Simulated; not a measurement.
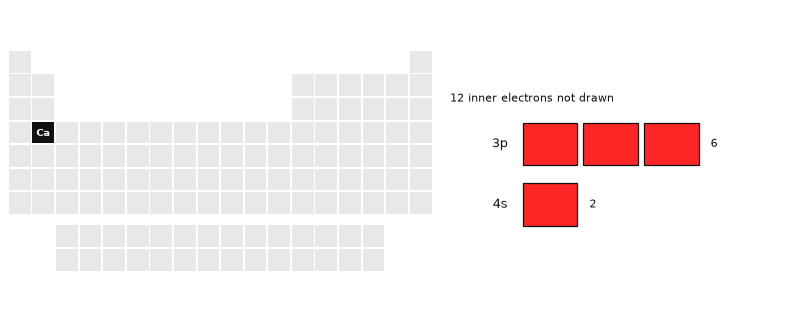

*Left, the place of calcium in the periodic table; right, the outer shells as the input fills them: a box for each of the 2l + 1 orbitals, shaded by the share of the shell that is filled, with the electron count at the right.*

**Ca: atomic calculation**

- system: a free Ca atom in the configuration [Ar] 4s2.
- method: scalar-relativistic Kohn-Sham, SOGGA, spin-polarised, spherical densities, point nucleus (the in-house radial solver)

### Input
```
Z 20
configuration [Ar] 4s2
relativity scalar-relativistic
functional sogga,pbe
spin polarised
nucleus point
c 137.035999084
```

Energies in input and log are in hartree, lengths in bohr.

Hardware: 1 CPU thread, shared host.

### Output
```
1s      1   1.0000        -144.93217311
2s      1   1.0000         -15.20086590
2p      1   3.0000         -12.28628666
3s      1   1.0000          -1.72396037
3p      1   3.0000          -1.02502150
4s      1   1.0000          -0.13580356
1s      2   1.0000        -144.93217311
2s      2   1.0000         -15.20086590
2p      2   3.0000         -12.28628666
3s      2   1.0000          -1.72396037
3p      2   3.0000          -1.02502150
4s      2   1.0000          -0.13580356
Etot -679.3308901737421
Ekin 683.9372641531195
Encl -1614.5634222435583
Eh 286.25624394400916
Exc -34.96097602731248
err 1.9707488298938765e-09
it 13
```

### Orbitals

| orbital | occupation | energy (eV) | ⟨r⟩ (bohr) | outer maximum (bohr) |
| --- | --- | --- | --- | --- |
| 1s up | 1 | −3943.8 | 0.07691 | 0.0503 |
| 1s down | 1 | −3943.8 | 0.07691 | 0.0503 |
| 2s up | 1 | −413.637 | 0.3647 | 0.300 |
| 2s down | 1 | −413.637 | 0.3647 | 0.300 |
| 2p up | 3 | −334.327 | 0.3280 | 0.247 |
| 2p down | 3 | −334.327 | 0.3280 | 0.247 |
| 3s up | 1 | −46.911 | 1.157 | 0.994 |
| 3s down | 1 | −46.911 | 1.157 | 0.994 |
| 3p up | 3 | −27.892 | 1.271 | 1.05 |
| 3p down | 3 | −27.892 | 1.271 | 1.05 |
| 4s up | 1 | −3.695 | 4.029 | 3.42 |
| 4s down | 1 | −3.695 | 4.029 | 3.42 |

### Slater integrals of the outer shells (hartree)

```csv
integral,value
"F0(4s,4s)",0.2241
"F0(4s,3p)",0.2887
"G1(4s,3p)",0.0167
"F0(4s,3s)",0.2907
"G0(4s,3s)",0.0112
"F0(4s,2p)",0.3071
"G1(4s,2p)",0.0054
"F0(3p,3p)",0.7118
"F2(3p,3p)",0.3567
"F0(3p,3s)",0.7433
"G1(3p,3s)",0.4930
"F0(3p,2p)",0.9719
"F2(3p,2p)",0.1784
"G0(3p,2p)",0.0702
```

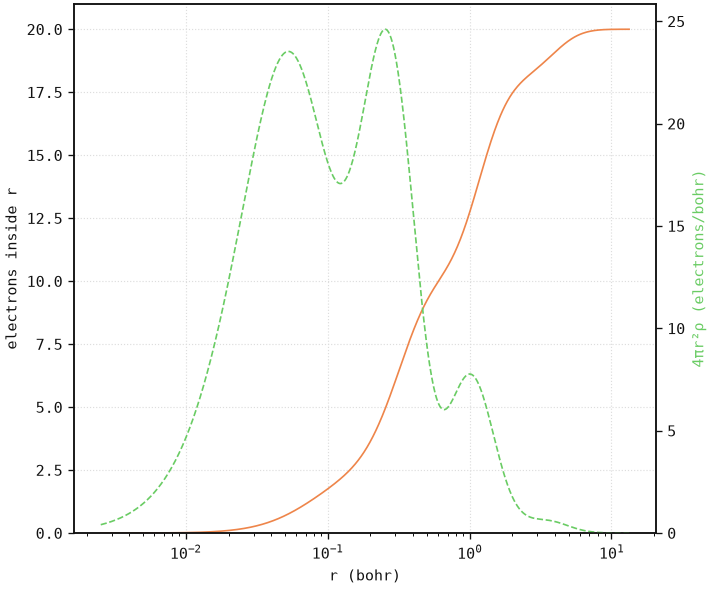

*The number of electrons inside radius r (solid) and the radial density 4πr²ρ (dashed).*

The count levels off at 20 electrons. Half of them lie within 0.604 bohr, 90 % within 2.42 bohr and 99 % within 6.02 bohr. The radial density has minima at 0.123 and 0.663 bohr, where the count stands at 2.1 and 10.4; these part the shells that the density resolves.

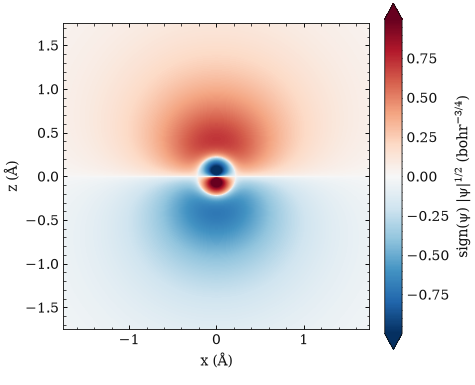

*One occupied orbital is shown. In the xz plane through the nucleus, the colour gives the signed square root of ψ. (1 bohr = 0.529 Å.) The radial function comes from the spherical calculation and is multiplied by a real spherical harmonic; the overall sign is chosen so that the largest lobe of P(r) is positive; at the scalar-relativistic level it is the large component.*

It is 3p(z). It has the nodal plane xy and 1 radial node, at r = 0.420 bohr. The outermost maximum of P² lies at 1.05 bohr, ⟨r⟩ = 1.27 bohr, 90 % of the charge lies within 1.96 bohr, and the eigenvalue is −27.9 eV, with 6 electrons in the shell.

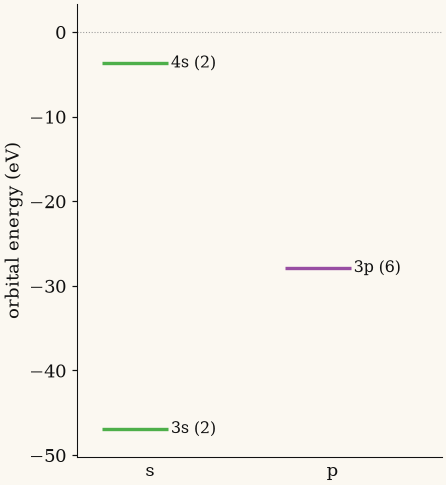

*The outer levels are drawn by angular momentum (occupations in brackets).*

The highest occupied level is 4s at −3.70 eV. From the top down the occupied levels run 4s (−3.70 eV), 3p (−27.9 eV), 3s (−46.9 eV). The measured ionisation energy (NIST) is 6.11 eV; minus the highest level, 3.70 eV, lies 40 % below it, as is usual for a semilocal functional, whose potential decays too fast.

### Key numbers

```tsv
quantity	value
outcome	converged
total energy	−679.330890 hartree
kinetic energy	683.937264 hartree
electron–nucleus energy	−1614.5634 hartree
Hartree energy	286.256244 hartree
exchange–correlation energy	−34.960976 hartree
radius at density 0.001 e/bohr³	5.09 bohr
SCF iterations	13
```

The run behind this took 0.09 s (wall time) on one thread (processor not recorded).
